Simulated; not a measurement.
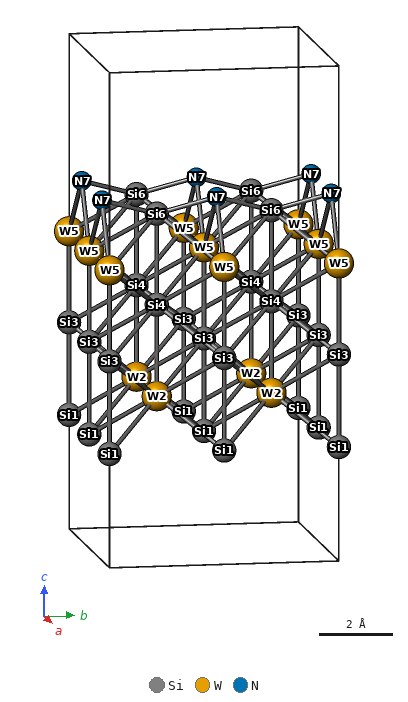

Figure 1. The structure as given in the input (ball-and-stick view of the 2 × 2 repeat of the cell, with the vacuum cut short, seen slightly off an axis; atoms are numbered from 1 in the order of the input).

Run report: W2Si4N, geometry relaxation (part 1 of 2)

The run: geometry relaxation of W2Si4N (slab, 7 atoms in the cell). Method and program: DFT PBE, scalar-relativistic, plane waves, PAW, PAW set soft_1, no spin polarisation.

The structure derives from an entry of the Crystallography Open Database. The input holds or restrains some coordinates. Figures and captions count atoms from 1; the log counts them from 0 in places.

**Input**
```yaml
crystal:
  lattice:
    - [3.2292919635, 0.0, 0.0]
    - [0.0, 3.2292919635, 0.0]
    - [0.0, 0.0, 21.9372962601]
  atoms:
    - { symbol: Si, position: [0.0, 0.0, 0.1823378758] }
    - { symbol: W, position: [0.5, 0.5, 0.2416639886] }
    - { symbol: Si, position: [0.0, 0.0, 0.3009901014] }
    - { symbol: Si, position: [0.5, 0.5, 0.3590107496] }
    - { symbol: W, position: [0.0, 0.0, 0.4178382285] }
    - { symbol: Si, position: [0.5, 0.5, 0.4757786072] }
    - { symbol: "N", position: [0.625, 1.0, 0.4982264694] }
basis:
  ecutwfc: 420
kpoints:
  mp_grid: { grid: [8, 8, 1] }
hamiltonian:
  xc: pbe
  pseudopotentials: { kind: paw, paw: { folder: soft_1 } }
scf:
  occupations: { method: gaussian, width: 0.1 }
output:
  forces: true
  eigenvalues: true
relax:
  adjacent_minimum: "off"
  f_tol: 0.025
  max_steps: 16
  constraints: [{ sites: [0, 1, 2, 3, 4, 5] }, { sites: [6], fix: xy }]
efield:
  axis: 3
  dipole_correction: true
  ramp_width: 0.04
```

Launch command:
```bash
dft run input.yaml --threads 1 --pin off --max-ram 3072MiB --backend cpu --events-out ev --progress --plain --runs-dir out
```

**Output**
```
Engine: dft, aarch64-unknown-linux-gnu
Pseudopotentials: kind: paw
Pseudopotential: Si, paw, valence charge 4, recommended cutoff 420 eV (normal), [file]
Pseudopotential: W, paw, valence charge 14, recommended cutoff 420 eV (normal), [file]
Pseudopotential: N, paw, valence charge 5, recommended cutoff 420 eV (normal), [file]
Functional definition: PBE
  parameter kappa = 0.804
  parameter beta = 0.06672455060314922
  exchange = pbe_x(kappa = kappa, mu = beta*pi^2/3)
  correlation = pbe_c(beta = beta)
Crystal: 7 atoms, lattice volume = 228.769 Å³
Basis set: ecut = 420 eV, 4497 PW (Γ), exchange–correlation on 48×48×300 points (8 copies of the dense FFT grid, shifted against one another)
Bands: 32, of which v1, the nominal top of the filled ones, is band 25 counted from 1 (24 counted from 0)
Symmetry: 2 space group operations
Space group: Pm (ITA 6), of the structure as read, at distance tolerance 6.1e-5 Å
k-points: 25 of 64 (time reversal used)
Non-local potential: Si, projectors of the file, l = 0: 2, l = 1: 2, l = 2: 1
Non-local potential: W, projectors of the file, l = 0: 3, l = 1: 2, l = 2: 2, l = 3: 1
Non-local potential: N, projectors of the file, l = 0: 2, l = 1: 2, l = 2: 1
PAW form: soft (Blöchl's): semilocal exchange-correlation on the pseudo side does not see the compensation charge
PAW one-centre angular grid: Si, 110 points (default); XC on 64 Gauss nodes
PAW one-centre angular grid: W, 590 points (default); XC on 64 Gauss nodes
PAW one-centre angular grid: N, 110 points (default); XC on 64 Gauss nodes
Initial density: superposition of atomic densities (neutral atoms: chi_scale 0, normalization atom)
Initial wavefunctions: pseudopotential atomic-orbital guess
Functional: x = pbe(κ = 0.804, μ = 0.2195149727645171), c = pbe(β = 0.06672455060314922)
SCF iter   1: F=—  HF=-23700.902985 eV  |F-HF|=—  |Δ(HF+E_count)|=         —  Δρ=5.61e-2  dr2=1.50e1  ethr=3.10e-3  p=-0.000 e·Å  D=-3.43e-7 V/Å  ΔV_dip=0.00 eV  dr2_dipole=1.98e0  V_vac-E_F(+/−)=7.20/7.20 eV  ⟨swp⟩=11.8  Hψ=5428  notcnv=0
efield: sawtooth ramp at fractional position 0.8203 (placed from the atoms, in the widest stretch of the axis that holds none; the zero of the levels goes with the place), width 0.0400; the density the first Hamiltonian is built on has a dipole p = -0.000 e·Å; the dipole correction subtracts the counter field D = -3.43e-7 V/Å, which shifts the + side's vacuum level by +0.00 eV against the − side's; the planar-averaged density in the ramp window peaks in size at 1.4e-6 e/Å³
preconditioner: auto → LDOS  [metal: Δε(μ)=0.034 eV  Ē_g=8.414 eV  σ=0.100 eV  W_gap=0.19  n_scr=34 (ndim 8)  ℏωp=14.1 eV  f_vac=0.522  D(μ)=3.21/eV (n_scr^D=10)  β→1.0]
SCF iter   2: F=—  HF=-23698.919672 eV  |F-HF|=—  |Δ(HF+E_count)|=    1.98e0  Δρ=3.18e-2  dr2=6.51e0  ethr=3.10e-3  p=0.088 e·Å  D=6.97e-2 V/Å  ΔV_dip=-1.53 eV  dr2_dipole=5.32e-1  V_vac-E_F(+/−)=2.34/3.86 eV  ⟨swp⟩=4.8  Hψ=2451  notcnv=0  defer=42
SCF iter   3: F=—  HF=-23698.040108 eV  |F-HF|=—  |Δ(HF+E_count)|=   8.80e-1  Δρ=7.03e-3  dr2=1.88e-1  ethr=3.10e-3  p=0.034 e·Å  D=2.69e-2 V/Å  ΔV_dip=-0.59 eV  dr2_dipole=3.78e-2  V_vac-E_F(+/−)=4.31/4.90 eV  ⟨swp⟩=4.7  Hψ=2079  notcnv=0  defer=47
SCF iter   4: F=—  HF=-23698.018040 eV  |F-HF|=—  |Δ(HF+E_count)|=   2.21e-2  Δρ=2.13e-3  dr2=2.60e-2  ethr=3.83e-4  p=0.023 e·Å  D=1.85e-2 V/Å  ΔV_dip=-0.41 eV  dr2_dipole=6.85e-3  V_vac-E_F(+/−)=4.13/4.53 eV  ⟨swp⟩=2.3  Hψ=1331  notcnv=0  defer=46
SCF iter   5: F=—  HF=-23698.017039 eV  |F-HF|=—  |Δ(HF+E_count)|=   1.00e-3  Δρ=6.42e-4  dr2=3.09e-3  ethr=5.31e-5  p=0.020 e·Å  D=1.55e-2 V/Å  ΔV_dip=-0.34 eV  dr2_dipole=1.65e-5  V_vac-E_F(+/−)=4.15/4.48 eV  ⟨swp⟩=2.1  Hψ=1128  notcnv=0  defer=46
SCF iter   6: F=—  HF=-23698.017002 eV  |F-HF|=—  |Δ(HF+E_count)|=   3.72e-5  Δρ=2.36e-4  dr2=2.63e-4  ethr=6.32e-6  p=0.017 e·Å  D=1.34e-2 V/Å  ΔV_dip=-0.29 eV  dr2_dipole=2.79e-5  V_vac-E_F(+/−)=4.18/4.48 eV  ⟨swp⟩=2.5  Hψ=1274  notcnv=0  defer=46
SCF iter   7: F=—  HF=-23698.017022 eV  |F-HF|=—  |Δ(HF+E_count)|=   2.04e-5  Δρ=5.71e-5  dr2=1.74e-5  ethr=5.36e-7  p=0.016 e·Å  D=1.23e-2 V/Å  ΔV_dip=-0.27 eV  dr2_dipole=1.42e-6  V_vac-E_F(+/−)=4.20/4.47 eV  ⟨swp⟩=2.3  Hψ=1233  notcnv=0  defer=46
SCF iter   8: F=-23698.017023 eV  HF=-23698.017023 eV  |F-HF|=4.60e-7  |Δ(HF+E_count)|=   7.94e-7  Δρ=2.06e-5  dr2=1.56e-6  ethr=3.19e-8  p=0.015 e·Å  D=1.20e-2 V/Å  ΔV_dip=-0.26 eV  dr2_dipole=3.05e-7  V_vac-E_F(+/−)=4.21/4.47 eV  ⟨swp⟩=18.2  Hψ=4992  notcnv=0
SCF 1 converged in 8 iterations: F = -23698.017023 eV  dr2 = 1.56e-6
  greatest PAW one-centre occupation: 0.999 electrons in one spin orbital (limit 2), on the W atom at site 4 (counted from 0), in its partial waves of l = 0
relax step   1: F+E_penalty+E_count = -23698.01702342 eV  Δ(F+E_penalty+E_count) = +0.000e0 eV  max|allowed force component| = 1.179e0 eV/Å  Δτ_max = 0.0000 Å  (8 SCF iters, dr2 threshold 1.56e-5 eV, accepted)
Initial density: handed on by an earlier stage of this run
Initial wavefunctions: those handed on with the density
iter 1 solved again at ethr=3.58e-5 eV; its pass at ethr=3.10e-3 eV (dr2=1.75e-2 eV) is discarded
SCF iter   1: F=—  HF=-23698.061777 eV  |F-HF|=—  |Δ(HF+E_count)|=         —  Δρ=2.08e-3  dr2=1.87e-2  ethr=3.58e-5  p=0.015 e·Å  D=1.20e-2 V/Å  ΔV_dip=-0.26 eV  dr2_dipole=6.39e-3  V_vac-E_F(+/−)=4.23/4.49 eV  ⟨swp⟩=2.0  Hψ=2684  notcnv=0  defer=44
efield: sawtooth ramp at fractional position 0.8203 (handed on by an earlier solve), width 0.0400; the density the first Hamiltonian is built on has a dipole p = 0.015 e·Å; the dipole correction subtracts the counter field D = 1.20e-2 V/Å, which shifts the + side's vacuum level by -0.26 eV against the − side's; the planar-averaged density in the ramp window peaks in size at 1.0e-6 e/Å³
preconditioner: auto → LDOS  [metal: Δε(μ)=0.027 eV  Ē_g=7.908 eV  σ=0.100 eV  W_gap=0.15  n_scr=34 (ndim 8)  ℏωp=14.1 eV  f_vac=0.534  D(μ)=4.32/eV (n_scr^D=12)  β→1.0]
SCF iter   2: F=—  HF=-23698.057387 eV  |F-HF|=—  |Δ(HF+E_count)|=   4.39e-3  Δρ=1.26e-3  dr2=4.29e-3  ethr=3.58e-5  p=0.007 e·Å  D=5.92e-3 V/Å  ΔV_dip=-0.13 eV  dr2_dipole=9.34e-5  V_vac-E_F(+/−)=4.35/4.48 eV  ⟨swp⟩=2.1  Hψ=1155  notcnv=0  defer=44
SCF iter   3: F=—  HF=-23698.056839 eV  |F-HF|=—  |Δ(HF+E_count)|=   5.48e-4  Δρ=4.80e-4  dr2=6.01e-4  ethr=8.75e-6  p=0.007 e·Å  D=5.22e-3 V/Å  ΔV_dip=-0.11 eV  dr2_dipole=1.40e-4  V_vac-E_F(+/−)=4.36/4.48 eV  ⟨swp⟩=2.1  Hψ=1164  notcnv=0  defer=44
SCF iter   4: F=—  HF=-23698.056797 eV  |F-HF|=—  |Δ(HF+E_count)|=   4.19e-5  Δρ=2.12e-4  dr2=1.03e-4  ethr=1.23e-6  p=0.005 e·Å  D=3.88e-3 V/Å  ΔV_dip=-0.09 eV  dr2_dipole=3.78e-6  V_vac-E_F(+/−)=4.39/4.47 eV  ⟨swp⟩=3.1  Hψ=1443  notcnv=0  defer=44
SCF iter   5: F=—  HF=-23698.056787 eV  |F-HF|=—  |Δ(HF+E_count)|=   9.46e-6  Δρ=1.07e-4  dr2=3.60e-5  ethr=1.77e-7  p=0.004 e·Å  D=3.17e-3 V/Å  ΔV_dip=-0.07 eV  dr2_dipole=2.52e-6  V_vac-E_F(+/−)=4.40/4.47 eV  ⟨swp⟩=13.0  Hψ=4573  notcnv=0
SCF iter   6: F=-23698.056793 eV  HF=-23698.056793 eV  |F-HF|=2.25e-7  |Δ(HF+E_count)|=   5.95e-6  Δρ=5.75e-5  dr2=8.89e-6  ethr=7.36e-8  p=0.004 e·Å  D=2.90e-3 V/Å  ΔV_dip=-0.06 eV  dr2_dipole=4.19e-7  V_vac-E_F(+/−)=4.41/4.47 eV  ⟨swp⟩=7.4  Hψ=3228  notcnv=0
SCF 2 converged in 6 iterations: F = -23698.056793 eV  dr2 = 8.89e-6
relax step   2: F+E_penalty+E_count = -23698.05679311 eV  Δ(F+E_penalty+E_count) = -3.977e-2 eV  max|allowed force component| = 6.806e-1 eV/Å  Δτ_max = 0.0429 Å  (6 SCF iters, dr2 threshold 8.69e-5 eV, accepted)
SCF iter   1: F=—  HF=-23698.088738 eV  |F-HF|=—  |Δ(HF+E_count)|=         —  Δρ=2.99e-3  dr2=4.44e-2  ethr=7.71e-4  p=0.004 e·Å  D=2.90e-3 V/Å  ΔV_dip=-0.06 eV  dr2_dipole=1.74e-2  V_vac-E_F(+/−)=4.44/4.50 eV  ⟨swp⟩=3.1  Hψ=1813  notcnv=0  defer=45
efield: sawtooth ramp at fractional position 0.8203 (handed on by an earlier solve), width 0.0400; the density the first Hamiltonian is built on has a dipole p = 0.004 e·Å; the dipole correction subtracts the counter field D = 2.90e-3 V/Å, which shifts the + side's vacuum level by -0.06 eV against the − side's; the planar-averaged density in the ramp window peaks in size at 1.7e-6 e/Å³
preconditioner: auto → LDOS  [metal: Δε(μ)=0.064 eV  Ē_g=7.851 eV  σ=0.100 eV  W_gap=0.32  n_scr=34 (ndim 8)  ℏωp=14.1 eV  f_vac=0.533  D(μ)=4.57/eV (n_scr^D=12)  β→1.0]
SCF iter   2: F=—  HF=-23698.078393 eV  |F-HF|=—  |Δ(HF+E_count)|=   1.03e-2  Δρ=1.64e-3  dr2=8.78e-3  ethr=9.06e-5  p=-0.008 e·Å  D=-6.09e-3 V/Å  ΔV_dip=0.13 eV  dr2_dipole=9.59e-4  V_vac-E_F(+/−)=4.62/4.48 eV  ⟨swp⟩=2.8  Hψ=1573  notcnv=0  defer=45
SCF iter   3: F=—  HF=-23698.077670 eV  |F-HF|=—  |Δ(HF+E_count)|=   7.23e-4  Δρ=5.73e-4  dr2=1.39e-3  ethr=1.79e-5  p=-0.009 e·Å  D=-7.39e-3 V/Å  ΔV_dip=0.16 eV  dr2_dipole=5.65e-4  V_vac-E_F(+/−)=4.64/4.48 eV  ⟨swp⟩=2.0  Hψ=1142  notcnv=0  defer=45
SCF iter   4: F=—  HF=-23698.077583 eV  |F-HF|=—  |Δ(HF+E_count)|=   8.65e-5  Δρ=2.63e-4  dr2=2.59e-4  ethr=2.83e-6  p=-0.012 e·Å  D=-9.17e-3 V/Å  ΔV_dip=0.20 eV  dr2_dipole=7.54e-5  V_vac-E_F(+/−)=4.68/4.47 eV  ⟨swp⟩=2.2  Hψ=1215  notcnv=0  defer=45
SCF iter   5: F=—  HF=-23698.077518 eV  |F-HF|=—  |Δ(HF+E_count)|=   6.46e-5  Δρ=1.05e-4  dr2=3.06e-5  ethr=5.28e-7  p=-0.013 e·Å  D=-1.03e-2 V/Å  ΔV_dip=0.23 eV  dr2_dipole=3.48e-8  V_vac-E_F(+/−)=4.70/4.47 eV  ⟨swp⟩=2.1  Hψ=1138  notcnv=0  defer=45
SCF iter   6: F=-23698.077516 eV  HF=-23698.077516 eV  |F-HF|=1.90e-7  |Δ(HF+E_count)|=   2.40e-6  Δρ=6.15e-5  dr2=1.02e-5  ethr=5.91e-8  p=-0.013 e·Å  D=-1.07e-2 V/Å  ΔV_dip=0.23 eV  dr2_dipole=2.28e-7  V_vac-E_F(+/−)=4.71/4.47 eV  ⟨swp⟩=14.7  Hψ=4315  notcnv=0
SCF 3 converged in 6 iterations: F = -23698.077516 eV  dr2 = 1.02e-5
relax step   3: F+E_penalty+E_count = -23698.07751628 eV  Δ(F+E_penalty+E_count) = -2.072e-2 eV  max|allowed force component| = 1.136e-2 eV/Å  Δτ_max = 0.0609 Å  (6 SCF iters, dr2 threshold 2.90e-5 eV, accepted)
iter 1 solved again at ethr=2.07e-8 eV; its pass at ethr=3.10e-3 eV (dr2=1.01e-5 eV) is discarded
SCF iter   1: F=—  HF=-23698.077470 eV  |F-HF|=—  |Δ(HF+E_count)|=         —  Δρ=6.16e-5  dr2=1.01e-5  ethr=2.07e-8  p=-0.013 e·Å  D=-1.07e-2 V/Å  ΔV_dip=0.23 eV  dr2_dipole=2.21e-7  V_vac-E_F(+/−)=4.71/4.47 eV  ⟨swp⟩=1.0  Hψ=2200  notcnv=0
efield: sawtooth ramp at fractional position 0.8203 (handed on by an earlier solve), width 0.0400; the density the first Hamiltonian is built on has a dipole p = -0.013 e·Å; the dipole correction subtracts the counter field D = -1.07e-2 V/Å, which shifts the + side's vacuum level by +0.23 eV against the − side's; the planar-averaged density in the ramp window peaks in size at 2.4e-6 e/Å³
preconditioner: auto → LDOS  [metal: Δε(μ)=0.013 eV  Ē_g=7.852 eV  σ=0.100 eV  W_gap=0.07  n_scr=34 (ndim 8)  ℏωp=14.1 eV  f_vac=0.533  D(μ)=4.52/eV (n_scr^D=12)  β→1.0]
SCF iter   2: F=—  HF=-23698.077518 eV  |F-HF|=—  |Δ(HF+E_count)|=   4.84e-5  Δρ=3.28e-5  dr2=3.96e-6  ethr=2.07e-8  p=-0.014 e·Å  D=-1.08e-2 V/Å  ΔV_dip=0.24 eV  dr2_dipole=4.76e-7  V_vac-E_F(+/−)=4.71/4.47 eV  ⟨swp⟩=2.0  Hψ=1064  notcnv=0
SCF iter   3: F=—  HF=-23698.077522 eV  |F-HF|=—  |Δ(HF+E_count)|=   3.64e-6  Δρ=2.42e-5  dr2=1.93e-6  ethr=8.08e-9  p=-0.014 e·Å  D=-1.09e-2 V/Å  ΔV_dip=0.24 eV  dr2_dipole=2.90e-8  V_vac-E_F(+/−)=4.71/4.47 eV  ⟨swp⟩=2.1  Hψ=1300  notcnv=0
SCF iter   4: F=—  HF=-23698.077523 eV  |F-HF|=—  |Δ(HF+E_count)|=   8.56e-7  Δρ=3.32e-6  dr2=1.21e-7  ethr=3.94e-9  p=-0.014 e·Å  D=-1.10e-2 V/Å  ΔV_dip=0.24 eV  dr2_dipole=5.24e-8  V_vac-E_F(+/−)=4.71/4.47 eV  ⟨swp⟩=2.8  Hψ=1559  notcnv=0
SCF iter   5: F=-23698.077523 eV  HF=-23698.077523 eV  |F-HF|=3.43e-9  |Δ(HF+E_count)|=   9.38e-8  Δρ=1.31e-6  dr2=2.48e-8  ethr=2.04e-10  p=-0.014 e·Å  D=-1.09e-2 V/Å  ΔV_dip=0.24 eV  dr2_dipole=2.46e-9  V_vac-E_F(+/−)=4.71/4.47 eV  ⟨swp⟩=7.6  Hψ=3293  notcnv=0
SCF 4 converged in 5 iterations: F = -23698.077523 eV  dr2 = 2.48e-8
relax step   4: F+E_penalty+E_count = -23698.07752300 eV  Δ(F+E_penalty+E_count) = -6.717e-6 eV  max|allowed force component| = 8.728e-3 eV/Å  Δτ_max = 0.0000 Å  (5 SCF iters, accepted)
```

Timing: the PBE relaxation behind this (7 atoms in its input) took 74 s (wall time) on one thread of Arm Neoverse V2, with a peak memory of 0.46 GiB. The host was shared with other jobs. The program was a development build.
